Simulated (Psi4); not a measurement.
# CO (carbon monoxide): PBE/aug-cc-pVTZ

Aim: the energy change on altering one bond length of CO (carbon monoxide) at PBE/aug-cc-pVTZ, from 2 runs. 

Program for the calculation: Psi4 1.11.

2 further runs of the same task are left out: 2 set aside as unsound or not needed.

**What was measured.**

NIST CCCBDB quotes, for the gas: dipole moment 0.11 D.

How close the calculation comes is told below.

## Step 1: Starting point

The species is CO (2 atoms), meant as a singlet with charge 0. As SMILES, `[C-]#[O+]`. The shape is that of a PBE0-D4/def2-TZVP optimisation.

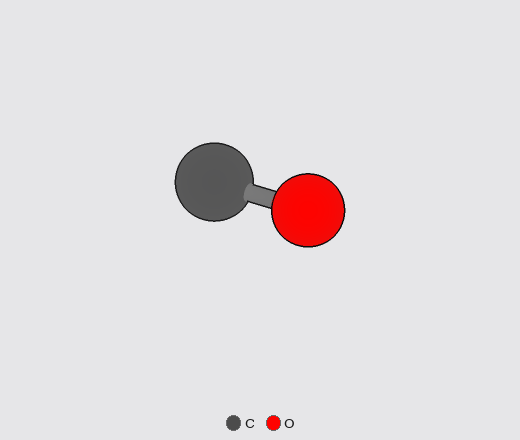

Viewed from a chosen angle; carbon dark grey, oxygen red.

## Step 2: The energy at PBE/aug-cc-pVTZ

File job.dat:

```
memory 1600 MB

molecule geom {
  0 1
  C
  O 1 R2

  R2 = 1.123331
  symmetry c1
  no_reorient
  no_com
}

set puream true
set e_convergence 1e-09
set d_convergence 1e-08
set scf_type pk
set dft_radial_points 99
set dft_spherical_points 590

result, w = energy("pbe/aug-cc-pVTZ", return_wfn=True)
```

Run with:

```bash
$ psi4 job.dat job.out -n 1
```

job.out:

```text
[...]
  Running in c1 symmetry.
[...]
  Nuclear repulsion =   22.611773477416719
[...]
  Multiplicity = 1
[...]
  Nalpha       = 7
  Nbeta        = 7
[...]
    Number of basis functions: 92
[...]
   @RKS iter   1:  -113.14039867032938   -3.46818e-01   5.46936e-03 ADIIS/DIIS
[...]
   @RKS iter   9:  -113.23024549253378   -7.68807e-12   3.81019e-09 DIIS
[...]
    Orbital Energies [Eh]
    ---------------------
    Doubly Occupied:
       1A    -18.862336     2A     -9.999564     3A     -1.081061
       4A     -0.519597     5A     -0.437615     6A     -0.437615
       7A     -0.331847
[...]
  @RKS Final Energy:  -113.23024549253378
   => Energetics <=
    Nuclear Repulsion Energy =             22.6117734774167189
    One-Electron Energy =                -198.5036476210498222
    Two-Electron Energy =                  76.4197478499223450
    DFT Exchange-Correlation Energy =     -13.7581191988230138
    Empirical Dispersion Energy =           0.0000000000000000
    VV10 Nonlocal Energy =                  0.0000000000000000
    Total Energy =                       -113.2302454925337827
[...]
 Multipole Moments:
 ------------------------------------------------------------------------------------
     Multipole            Electronic (a.u.)      Nuclear  (a.u.)        Total (a.u.)
 ------------------------------------------------------------------------------------
 L = 1.  Multiply by 2.5417464519 to convert [e a0] to [Debye]
 Dipole X            :          0.0000000            0.0000000            0.0000000
 Dipole Y            :         -0.0000000            0.0000000           -0.0000000
 Dipole Z            :          0.0917224            0.0023137            0.0940361
 Magnitude           :                                                    0.0940361
[...]
```

It took 6.6 s on 1 thread of Intel Xeon 6975P-C (Granite Rapids), shared host; peak memory 0.66 GiB.

## Step 3: The distorted shape: energy and gradient at PBE/aug-cc-pVTZ

File co.json:

```json
{
 "schema_name": "qcschema_input",
 "schema_version": 1,
 "molecule": {
  "schema_name": "qcschema_molecule",
  "schema_version": 2,
  "symbols": ["C", "O"],
  "geometry": [2.35789443, -0.76205285, 1.21456855, -0.90687957, 0.29309652, -0.4671403],
  "molecular_charge": 0,
  "molecular_multiplicity": 1,
  "fix_symmetry": "c1",
  "fix_com": true,
  "fix_orientation": true
 },
 "driver": "gradient",
 "model": {
  "method": "pbe",
  "basis": "aug-cc-pVTZ"
 },
 "keywords": {
  "puream": true,
  "e_convergence": 1e-09,
  "d_convergence": 1e-08,
  "scf_type": "pk",
  "dft_radial_points": 99,
  "dft_spherical_points": 590,
  "scf_properties": ["MULLIKEN_CHARGES", "DIPOLE", "LOWDIN_CHARGES"]
 }
}
```

Run with:

```bash
$ psi4 --qcschema co.json -n 1 --memory 1600MB
```

stdout:

```text
[...]
  Running in c1 symmetry.
[...]
  Nuclear repulsion =   12.562073422163358
[...]
  Multiplicity = 1
[...]
  Nalpha       = 7
  Nbeta        = 7
[...]
    Number of basis functions: 92
[...]
   @RKS iter   1:  -112.26772968005548   -1.02252e-01   1.21287e-02 DIIS/ADIIS
[...]
   @RKS iter  16:  -112.90483444412304   -4.12115e-12   9.78837e-10 DIIS
[...]
    Orbital Energies [Eh]
    ---------------------
    Doubly Occupied:
       1A    -18.844233     2A    -10.141013     3A     -0.831318
       4A     -0.557773     5A     -0.322803     6A     -0.290095
       7A     -0.290095
[...]
  @RKS Final Energy:  -112.90483444412304
   => Energetics <=
    Nuclear Repulsion Energy =             12.5620734221633583
    One-Electron Energy =                -178.8017023940480215
    Two-Electron Energy =                  66.6958629643945784
    DFT Exchange-Correlation Energy =     -13.3610684366329675
    Empirical Dispersion Energy =           0.0000000000000000
    VV10 Nonlocal Energy =                  0.0000000000000000
    Total Energy =                       -112.9048344441230398
[...]
 Multipole Moments:
 ------------------------------------------------------------------------------------
     Multipole            Electronic (a.u.)      Nuclear  (a.u.)        Total (a.u.)
 ------------------------------------------------------------------------------------
 L = 1.  Multiply by 2.5417464519 to convert [e a0] to [Debye]
 Dipole X            :         -6.1297025            6.8923300            0.7626275
 Dipole Y            :          1.9810697           -2.2275449           -0.2464752
 Dipole Z            :         -3.1574539            3.5502889            0.3928350
 Magnitude           :                                                    0.8925638
[...]
  Mulliken Charges: (a.u.)
   Center  Symbol    Alpha    Beta     Spin     Total
       1     C     2.85918  2.85918  0.00000  0.28163
       2     O     4.14082  4.14082  0.00000 -0.28163
   Total alpha =  7.00000, Total beta =  7.00000, Total charge = -0.00000
  Lowdin Charges: (a.u.)
   Center  Symbol    Alpha    Beta     Spin     Total
       1     C     2.91316  2.91316  0.00000  0.17369
       2     O     4.08684  4.08684  0.00000 -0.17369
  Total alpha =  7.00000, Total beta =  7.00000, Total charge = -0.00000
[...]
  -Total Gradient:
     Atom            X                  Y                   Z
    ------   -----------------  -----------------  -----------------
       1        0.128994995837    -0.041690171690     0.066446261243
       2       -0.128994183110     0.041689909023    -0.066445842602
[...]
```

The result, in JSON:

```text
{
 "driver": "gradient",
 "model": {
  "method": "pbe",
  "basis": "aug-cc-pVTZ"
 },
 "success": true,
 "return_result": [0.1289949958369665, -0.04169017169044494, 0.06644626124338615, -0.12899418310964217, 0.04168990902345123, -0.06644584260173715],
 "properties": {
  "calcinfo_nbasis": 92,
  "calcinfo_nmo": 92,
  "calcinfo_nalpha": 7,
  "calcinfo_nbeta": 7,
  "calcinfo_natom": 2,
  "nuclear_repulsion_energy": 12.562073422163358,
  "return_energy": -112.90483444412304,
  "return_gradient": [0.1289949958369665, -0.04169017169044494, 0.06644626124338615, -0.12899418310964217, 0.04168990902345123, -0.06644584260173715],
  "scf_one_electron_energy": -178.80170239404802,
  "scf_two_electron_energy": 66.69586296439458,
  "scf_xc_energy": -13.361068436632968,
  "scf_dipole_moment": [0.7626275078947868, -0.24647523366081225, 0.3928349800874673],
  "scf_total_energy": -112.90483444412304,
  "scf_total_gradient": [0.1289949958369665, -0.04169017169044494, 0.06644626124338615, -0.12899418310964217, 0.04168990902345123, -0.06644584260173715],
  "scf_iterations": 16
 }
}
```

Wall time 15 s (1 thread of Intel Xeon 6975P-C (Granite Rapids), shared host); peak memory 0.66 GiB.

## Step 4: Results

At PBE/aug-cc-pVTZ:

| quantity | value |
| --- | --- |
| first shape: total energy | -113.23025 Eh |
| first shape: dipole moment | 0.24 D |
| first shape: HOMO energy | -9.03 eV |
| first shape: LUMO energy | -1.96 eV |
| first shape: HOMO–LUMO gap | 7.07 eV |
| distorted shape: total energy | -112.90483 Eh |
| distorted shape: dipole moment | 2.27 D |
| distorted shape: HOMO energy | -7.89 eV |
| distorted shape: LUMO energy | -6.26 eV |
| distorted shape: HOMO–LUMO gap | 1.63 eV |
| distorted shape: largest force on an atom | 7.763 eV/Å |
| energy change with the C1–O2 bond stretched from 1.123 to 2.022 Å | 8.855 eV |

With the C1–O2 bond stretched from 1.123 to 2.022 Å the energy rises by 8.85 eV (204 kcal/mol). The first shape isn't relaxed at this level, so the change isn't measured from a minimum. A restricted reference can't describe the breaking bond well at this length. The measured dipole moment is 0.11 D (NIST CCCBDB); the computed value is 0.13 D (117 %) too high.
